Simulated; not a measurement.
# Run report: Mo$_{32}$N$_{15}$O, geometry relaxation (part 1 of 3)

The run: geometry relaxation of Mo$_{32}$N$_{15}$O (defect cell, 48 atoms in the cell). Method and program: DFT PBE, scalar-relativistic, plane waves, PAW, spin-polarised.

The structure derives from a Materials Project entry.

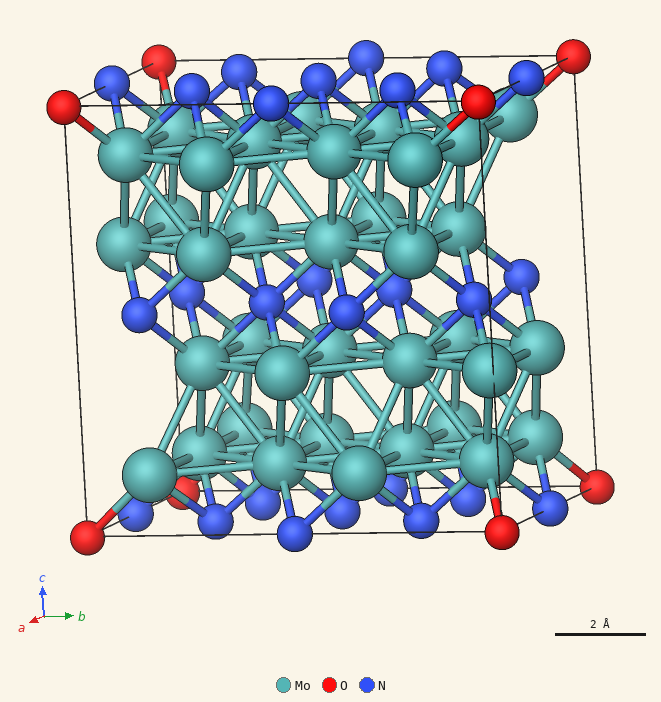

*The starting structure (ball-and-stick view of the cell of the calculation, seen slightly off an axis).*

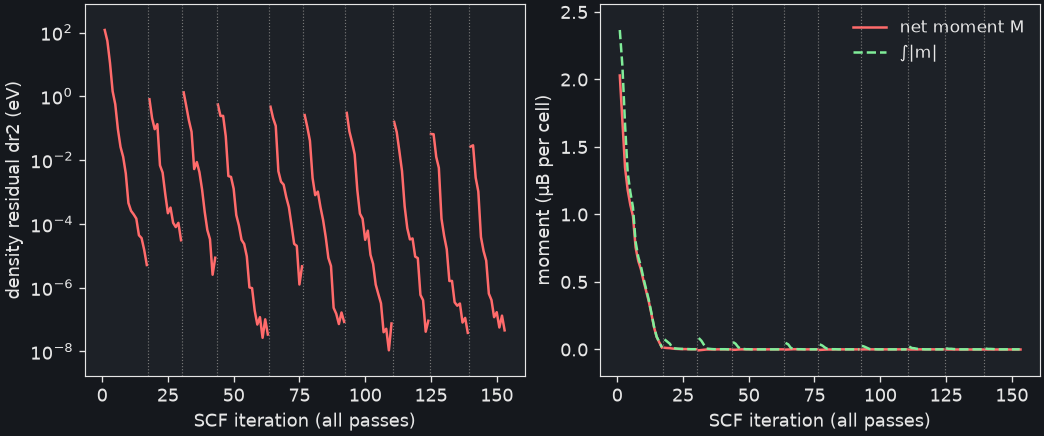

*Convergence of the self-consistent field: density residual dr2 and magnetic moment against the SCF iteration. The dotted lines part the SCF passes of the relaxation: geometry steps, rejected trials and re-solves on a re-selected basis.*

The 10 passes take 13 to 20 iterations each, 153 in all. The net moment goes from 2.0 to 0.0 μB per cell, and ∫|m| falls to zero.

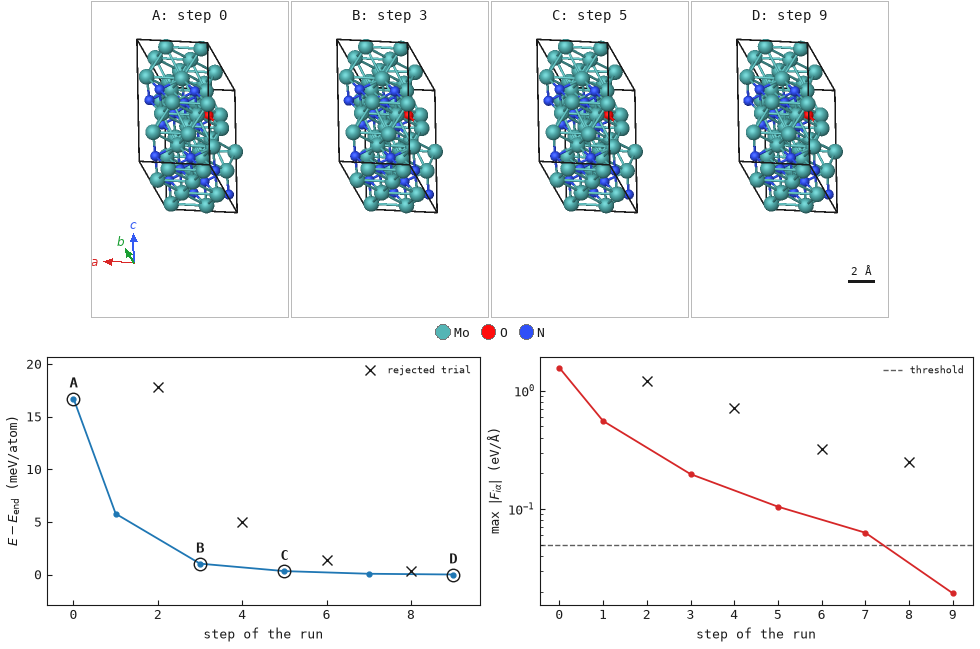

*Frames of the relaxation (ball-and-stick view of the cell of the calculation (origin shifted), seen at an oblique angle) above the curves, on which the letters mark them (the first geometry is step 0 here and step 1 in the log).*

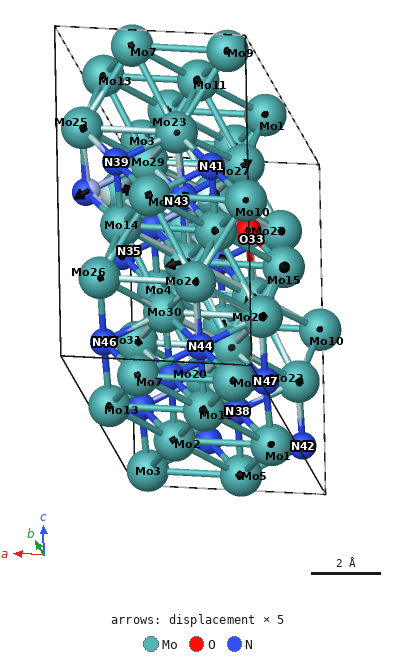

*Start (faint) and end (solid) with the displacements as black arrows, magnified 5 times (ball-and-stick view of the cell of the calculation (origin shifted), seen at an oblique angle).*

Mo16 moves most: 0.16 Å. Largest moves by element: Mo 0.16 Å, N 0.11 Å, O 0.04 Å. The lattice vectors keep their values. Among the contacts that change: Mo15–Mo16 2.957 → 2.776 Å, Mo16–O33 2.081 → 2.247 Å, Mo5–Mo18 2.840 → 2.709 Å, Mo15–Mo28 2.833 → 2.709 Å. Among the angles that change: Mo15–N34–Mo16 86.5° → 79.7°, Mo16–N43–Mo27 93.8° → 100.5°, Mo15–N45–Mo27 93.8° → 99.8°. Over 9 geometry steps the energy falls by 16.7 meV per atom. Largest force component: 1.6 eV/Å at the start, 0.019 eV/Å at the end. The line search rejected the trial steps at points 2, 4, 6, 8 (counted from 0) and went back. (Atoms are counted from 1 in the order of the input.)

The input and output of the run follow.

Input file
```yaml
crystal:
  lattice:
    - [2.881562, 4.991013, 0.0]
    - [-8.644687, 4.991013, -1.0e-06]
    - [0.0, 1.663671, 10.004192]
  atoms:
    - { symbol: Mo, position: [0.908916, 0.969639, 0.364336] }
    - { symbol: Mo, position: [0.408916, 0.969639, 0.364336] }
    - { symbol: Mo, position: [0.658916, 0.719639, 0.364336] }
    - { symbol: Mo, position: [0.533916, 0.844639, 0.864336] }
    - { symbol: Mo, position: [0.158916, 0.719639, 0.364336] }
    - { symbol: Mo, position: [0.026130535, 0.8457731588, 0.8672388141], spin: 0.5 }
    - { symbol: Mo, position: [0.408916, 0.469639, 0.364336] }
    - { symbol: Mo, position: [0.283916, 0.594639, 0.864336] }
    - { symbol: Mo, position: [0.908916, 0.469639, 0.364336] }
    - { symbol: Mo, position: [0.783916, 0.594639, 0.864336] }
    - { symbol: Mo, position: [0.158916, 0.219639, 0.364336] }
    - { symbol: Mo, position: [0.033916, 0.344639, 0.864336] }
    - { symbol: Mo, position: [0.658916, 0.219639, 0.364336] }
    - { symbol: Mo, position: [0.533916, 0.344639, 0.864336] }
    - { symbol: Mo, position: [0.7874320631, 0.0922130078, 0.8629784273], spin: 0.5 }
    - { symbol: Mo, position: [0.2733367025, 0.0939021587, 0.8670620275], spin: 0.5 }
    - { symbol: Mo, position: [0.7188881058, 0.905682694, 0.135389906], spin: 0.5 }
    - { symbol: Mo, position: [0.2246576046, 0.9101312449, 0.1379899158], spin: 0.5 }
    - { symbol: Mo, position: [0.466084, 0.655361, 0.135664] }
    - { symbol: Mo, position: [0.341084, 0.780361, 0.635664] }
    - { symbol: Mo, position: [0.966084, 0.655361, 0.135664] }
    - { symbol: Mo, position: [0.841084, 0.780361, 0.635664] }
    - { symbol: Mo, position: [0.216084, 0.405361, 0.135664] }
    - { symbol: Mo, position: [0.091084, 0.530361, 0.635664] }
    - { symbol: Mo, position: [0.716084, 0.405361, 0.135664] }
    - { symbol: Mo, position: [0.591084, 0.530361, 0.635664] }
    - { symbol: Mo, position: [0.9739627588, 0.1517222937, 0.138152124], spin: 0.5 }
    - { symbol: Mo, position: [0.841084, 0.280361, 0.635664] }
    - { symbol: Mo, position: [0.466084, 0.155361, 0.135664] }
    - { symbol: Mo, position: [0.341084, 0.280361, 0.635664] }
    - { symbol: Mo, position: [0.591084, 0.030361, 0.635664] }
    - { symbol: Mo, position: [0.091084, 0.030361, 0.635664] }
    - { symbol: O, position: [-0.0011751706, -0.0004755583, -0.0030759027], spin: 0.5 }
    - { symbol: "N", position: [0.4994116037, 0.0013169901, 0.0001433142] }
    - { symbol: "N", position: [0.7558621304, 0.7490873455, 0.0017891406] }
    - { symbol: "N", position: [0.625, 0.875, 0.5] }
    - { symbol: "N", position: [0.2573956957, 0.7476505495, 4.91294e-05] }
    - { symbol: "N", position: [0.125, 0.875, 0.5] }
    - { symbol: "N", position: [0.5, 0.5, 0.0] }
    - { symbol: "N", position: [0.375, 0.625, 0.5] }
    - { symbol: "N", position: [0.0, 0.5, 0.0] }
    - { symbol: "N", position: [0.875, 0.625, 0.5] }
    - { symbol: "N", position: [0.2497600978, 0.2506927112, -0.0027729709] }
    - { symbol: "N", position: [0.125, 0.375, 0.5] }
    - { symbol: "N", position: [0.7393162868, 0.2493928071, 0.0044711802] }
    - { symbol: "N", position: [0.625, 0.375, 0.5] }
    - { symbol: "N", position: [0.875, 0.125, 0.5] }
    - { symbol: "N", position: [0.375, 0.125, 0.5] }
magnetization:
  spin_polarized: true
basis:
  ecutwfc: 420
  fft_grid_basis: typed
kpoints:
  mp_grid: { grid: [2, 1, 1] }
hamiltonian:
  xc: pbe
  pseudopotentials: { kind: paw }
scf:
  occupations: { method: gaussian, width: 0.05 }
output:
  forces: true
  stress: false
  eigenvalues: false
  bader: false
  write_density: false
  volumetric_format: npy
  populations: true
relax:
  adjacent_minimum: "off"
  max_steps: 30
  f_tol: 0.05
```

Run as:
```bash
dft run input.yaml --threads 8 --pin off --max-ram 16384MiB --backend cpu --events-out ev --progress --plain --runs-dir out
```

What the program printed
```
settings of this run that can trade accuracy for cost: output.eigenvalues: false. Do not mix this run's numbers with those of runs without the same settings; the input reference describes each key
Engine: dft, x86_64-unknown-linux-gnu
Pseudopotentials: kind: paw
Pseudopotential: Mo, paw, valence charge 14, recommended cutoff 420 eV (normal), Mo.paw
Pseudopotential: O, paw, valence charge 6, recommended cutoff 420 eV (normal), O.paw
Pseudopotential: N, paw, valence charge 5, recommended cutoff 420 eV (normal), N.paw
Functional definition: PBE
  parameter kappa = 0.804
  parameter beta = 0.06672455060314922
  exchange = pbe_x(kappa = kappa, mu = beta*pi^2/3)
  correlation = pbe_c(beta = beta)
Crystal: 48 atoms, lattice volume = 575.518 Å³
Basis set: ecut = 420 eV, 11289 PW (Γ), exchange–correlation on 80×144×144 points (8 copies of the dense FFT grid, shifted against one another)
Bands: 320, of which v1, the nominal top of the filled ones, is band 265 counted from 1 (264 counted from 0)
Symmetry: 1 space group operations
Space group: P1 (ITA 1), of the structure as read, at distance tolerance 8.3e-5 Å
Magnetic group: BNS 1.1 (UNI 1), of the structure as read, at distance tolerance 8.3e-5 Å
k-points: 2
Non-local potential: Mo, projectors of the file, l = 0: 3, l = 1: 2, l = 2: 2, l = 3: 1
Non-local potential: O, projectors of the file, l = 0: 2, l = 1: 2, l = 2: 1
Non-local potential: N, projectors of the file, l = 0: 2, l = 1: 2, l = 2: 1
PAW form: soft (Blöchl's): semilocal exchange-correlation on the pseudo side does not see the compensation charge
PAW one-centre angular grid: Mo, 590 points (default); XC on 64 Gauss nodes
PAW one-centre angular grid: O, 110 points (default); XC on 64 Gauss nodes
PAW one-centre angular grid: N, 110 points (default); XC on 64 Gauss nodes
Initial density: superposition of atomic densities (chi_scale 0.1, normalization cell, long waves kept (reshape's long-wave potential 0.23 eV rms))
Starting moments: Σ|m| = 3.5 μB on 7 of 48 sites
Initial wavefunctions: pseudopotential atomic-orbital guess
Functional: x = pbe(κ = 0.804, μ = 0.2195149727645171), c = pbe(β = 0.06672455060314922)
SCF iter   1: F=—  HF=-164958.759948 eV  |F-HF|=—  |Δ(HF+E_count)|=         —  Δρ=6.31e-2 (↑6.31e-2 ↓5.94e-2)  dr2=1.20e2  dr2_m=2.21e-1  M=2.029 μB ∫|m|=2.366 μB  β_m=0.30  ethr=3.10e-3  ⟨swp⟩=5.0  Hψ=4073  notcnv=0  defer=42
Mixer restart at iter 1: flushing history
preconditioner: auto → Kerker (q_TF=auto, 2.690 Å⁻¹)  [metal: Δε(μ)=0.015 eV  Ē_g=7.631 eV  σ=0.050 eV  W_gap=0.17  n_scr=192 (ndim 8)  ℏωp=25.6 eV  f_vac=0.000  D(μ)=39.93/eV (n_scr^D=438)]
spin=Collinear: Kerker preconditioning applied to the charge; magnetization (m = ρ↑ − ρ↓) channel mixes plain (no charge-response kernel on spin).
SCF iter   2: F=—  HF=-164940.902161 eV  |F-HF|=—  |Δ(HF+E_count)|=    1.79e1  Δρ=3.86e-2 (↑3.86e-2 ↓3.55e-2)  dr2=5.44e1  dr2_m=1.31e-1  M=1.686 μB ∫|m|=2.095 μB  β_m=0.49  ethr=3.10e-3  ⟨swp⟩=2.0  Hψ=2070  notcnv=0  defer=166
SCF iter   3: F=—  HF=-164930.164143 eV  |F-HF|=—  |Δ(HF+E_count)|=    1.07e1  Δρ=1.43e-2 (↑1.43e-2 ↓1.39e-2)  dr2=1.11e1  dr2_m=3.07e-2  M=1.345 μB ∫|m|=1.663 μB  β_m=0.69  ethr=3.10e-3  ⟨swp⟩=2.5  Hψ=1883  notcnv=0  defer=166
SCF iter   4: F=—  HF=-164928.904483 eV  |F-HF|=—  |Δ(HF+E_count)|=    1.26e0  Δρ=5.24e-3 (↑4.67e-3 ↓5.24e-3)  dr2=1.44e0  dr2_m=3.37e-3  M=1.180 μB ∫|m|=1.309 μB  β_m=0.74  ethr=2.10e-3  ⟨swp⟩=2.2  Hψ=2082  notcnv=0  defer=162
SCF iter   5: F=—  HF=-164928.948115 eV  |F-HF|=—  |Δ(HF+E_count)|=   4.36e-2  Δρ=3.31e-3 (↑2.86e-3 ↓3.31e-3)  dr2=5.66e-1  dr2_m=1.96e-3  M=1.070 μB ∫|m|=1.165 μB  β_m=0.76  ethr=2.72e-4  ⟨swp⟩=2.0  Hψ=1822  notcnv=0  defer=162
SCF iter   6: F=—  HF=-164928.890874 eV  |F-HF|=—  |Δ(HF+E_count)|=   5.72e-2  Δρ=1.55e-3 (↑1.55e-3 ↓1.52e-3)  dr2=9.32e-2  dr2_m=8.91e-4  M=0.987 μB ∫|m|=1.053 μB  β_m=0.73  ethr=1.07e-4  ⟨swp⟩=2.0  Hψ=1822  notcnv=0  defer=162
SCF iter   7: F=—  HF=-164928.895046 eV  |F-HF|=—  |Δ(HF+E_count)|=         —  Δρ=1.06e-3 (↑1.06e-3 ↓7.66e-4)  dr2=2.59e-2  dr2_m=2.20e-3  M=0.756 μB ∫|m|=0.798 μB  β_m=0.73  ethr=1.76e-5  ⟨swp⟩=2.0  Hψ=1822  notcnv=0  defer=162
SCF iter   8: F=—  HF=-164928.895130 eV  |F-HF|=—  |Δ(HF+E_count)|=   8.42e-5  Δρ=5.91e-4 (↑5.91e-4 ↓5.16e-4)  dr2=1.27e-2  dr2_m=6.86e-4  M=0.656 μB ∫|m|=0.686 μB  β_m=0.75  ethr=4.89e-6  ⟨swp⟩=2.0  Hψ=1649  notcnv=0  defer=162
SCF iter   9: F=—  HF=-164928.894368 eV  |F-HF|=—  |Δ(HF+E_count)|=   7.63e-4  Δρ=3.79e-4 (↑3.79e-4 ↓3.08e-4)  dr2=3.82e-3  dr2_m=2.93e-4  M=0.595 μB ∫|m|=0.618 μB  β_m=0.76  ethr=2.40e-6  ⟨swp⟩=2.0  Hψ=1562  notcnv=0  defer=162
SCF iter  10: F=—  HF=-164928.894280 eV  |F-HF|=—  |Δ(HF+E_count)|=   8.73e-5  Δρ=1.89e-4 (↑1.72e-4 ↓1.89e-4)  dr2=4.53e-4  dr2_m=1.28e-4  M=0.509 μB ∫|m|=0.527 μB  β_m=0.82  ethr=7.21e-7  ⟨swp⟩=2.5  Hψ=1801  notcnv=0  defer=162
SCF iter  11: F=—  HF=-164928.894387 eV  |F-HF|=—  |Δ(HF+E_count)|=   1.06e-4  Δρ=1.36e-4 (↑1.36e-4 ↓1.26e-4)  dr2=2.57e-4  dr2_m=6.81e-5  M=0.433 μB ∫|m|=0.447 μB  β_m=0.91  ethr=8.57e-8  ⟨swp⟩=2.0  Hψ=1832  notcnv=0  defer=162
SCF iter  12: F=—  HF=-164928.894493 eV  |F-HF|=—  |Δ(HF+E_count)|=   1.06e-4  Δρ=1.14e-4 (↑9.92e-5 ↓1.14e-4)  dr2=1.99e-4  dr2_m=4.29e-5  M=0.356 μB ∫|m|=0.368 μB  β_m=0.95  ethr=4.87e-8  ⟨swp⟩=2.0  Hψ=1800  notcnv=0  defer=162
SCF iter  13: F=—  HF=-164928.894586 eV  |F-HF|=—  |Δ(HF+E_count)|=   9.33e-5  Δρ=8.54e-5 (↑8.54e-5 ↓7.57e-5)  dr2=1.47e-4  dr2_m=2.14e-5  M=0.264 μB ∫|m|=0.272 μB  β_m=0.72  ethr=3.76e-8  ⟨swp⟩=2.0  Hψ=1835  notcnv=0  defer=162
SCF iter  14: F=—  HF=-164928.894652 eV  |F-HF|=—  |Δ(HF+E_count)|=   6.60e-5  Δρ=4.97e-5 (↑4.73e-5 ↓4.97e-5)  dr2=4.41e-5  dr2_m=8.61e-6  M=0.165 μB ∫|m|=0.170 μB  β_m=0.84  ethr=2.78e-8  ⟨swp⟩=2.2  Hψ=2139  notcnv=0  defer=162
SCF iter  15: F=—  HF=-164928.894682 eV  |F-HF|=—  |Δ(HF+E_count)|=   3.02e-5  Δρ=3.63e-5 (↑3.63e-5 ↓3.07e-5)  dr2=3.60e-5  dr2_m=3.26e-6  M=0.092 μB ∫|m|=0.095 μB  β_m=0.85  ethr=8.34e-9  ⟨swp⟩=2.0  Hψ=2201  notcnv=0  defer=162
SCF iter  16: F=—  HF=-164928.894692 eV  |F-HF|=—  |Δ(HF+E_count)|=   9.44e-6  Δρ=2.31e-5 (↑2.31e-5 ↓1.99e-5)  dr2=1.53e-5  dr2_m=1.26e-6  M=0.052 μB ∫|m|=0.054 μB  β_m=0.89  ethr=6.81e-9  ⟨swp⟩=1.5  Hψ=3189  notcnv=0
SCF iter  17: F=-164928.894691 eV  HF=-164928.894696 eV  |F-HF|=4.67e-6  |Δ(HF+E_count)|=   4.13e-6  Δρ=1.28e-5 (↑1.28e-5 ↓9.21e-6)  dr2=5.14e-6  dr2_m=2.47e-7  M=0.014 μB ∫|m|=0.015 μB  ethr=2.89e-9  ⟨swp⟩=3.0  Hψ=2610  notcnv=0
WARN: the starting moments were not kept: the SCF closed with an absolute magnetisation of 1.4e-2 μB, where they sum to 3.5 μB in size (7 sites). That is at most 0.1 of that sum. Measured as dr2_m measures the in/out step, that magnetisation stands 3.0e-6 eV from none, at or under the dr2_threshold of 6.3e-5 eV: it is no larger than a step whose dr2_m would equal this threshold. The system may hold no moment; this SCF shows only that its start led to no more than that. To try another start: raise the starting moments (crystal.atoms[].spin, magnetization.per_species, magnetization.initial_magnetization, or on a non-collinear deck that types none of these the spinor_matrix: blocks that start its atoms; where the total moment is fixed, keep their sum and leave initial_magnetization as it is; typed ones take the place of any that the run laid by itself, positive ones on a crystal's lanthanoids without a Hubbard term where scf.initial_density.shell_occupations: [] is typed) or, if the notice of its spin-set hold's release reads "site moments contracting" or "site moments show no strong build", lengthen the hold (scf.mixing.spin_hold: { on: { confirm: 4 } }). Each may lead to a state that holds a moment. A second SCF, from the converged charge density, with the starting moments and any scf.initial_density.shell_occupations laid on it anew, would have followed, and was not run: the deck does not ask for one (magnetization.retry_lost_moments is false, the default). To let it run, set magnetization.retry_lost_moments: true and run the deck again, where that key's refused combinations let it; where memory then withholds it, that run's warning says so.
SCF 1 converged in 17 iterations: F = -164928.894691 eV  dr2 = 5.14e-6
  greatest PAW one-centre occupation: 0.998 electrons in one spin orbital (limit 2), on the Mo atom at site 28 (counted from 0), in its partial waves of l = 0
relax step   1: F+E_penalty+E_count = -164928.89469116 eV  Δ(F+E_penalty+E_count) = +0.000e0 eV  max|allowed force component| = 1.560e0 eV/Å  Δτ_max = 0.0000 Å  (17 SCF iters, dr2 threshold 6.25e-5 eV, accepted)
Initial density: handed on by an earlier stage of this run
Starting moments: Σ|m| = 3.5 μB on 7 of 48 sites; this step starts from the density that it was given
Initial wavefunctions: those handed on with the density
iter 1 solved again at ethr=1.50e-4 eV; its pass at ethr=3.10e-3 eV (dr2=7.95e-1 eV) is discarded
```

Run time: the run behind this (48 atoms in its input) took 2.2 min of wall time on 8 threads of Intel Xeon Platinum 8259CL (Skylake/Cascade Lake), with a peak memory of 3.2 GiB. The host was shared, so the time is rough. The program was a development build.
